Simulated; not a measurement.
# Atoms in Li₃Pb

Li₃Pb, tetragonal, space group I4/mmm (No. 139); a = 4.709 Å and c = 6.680 Å. This is the relaxed structure, by r²SCAN.

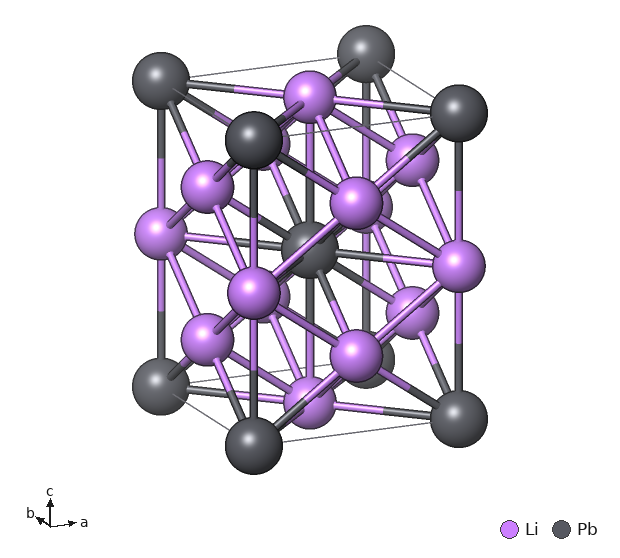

Of the 6 Li atoms in the cell, 4 have four Pb and four Li neighbours, 2.89 Å away, at the corners of a regular cube. The other 2 have eight Li and six Pb neighbours, eight at 2.89 Å and six at 3.33–3.34 Å. Around each Pb lie eight Li, at the corners of a regular cube, 2.89 Å away.

The conventional cell holds 2 formula units in 148.2 Å³, which makes a density of 5.11 g/cm³. The run says nothing on whether this crystal structure is the stable one.

The run (cell relaxation, r2SCAN, Li3Pb, 4 atoms, k-mesh 12×12×12, cutoff 500 eV) took 83 s on 1 thread of Arm Neoverse V2, shared host.
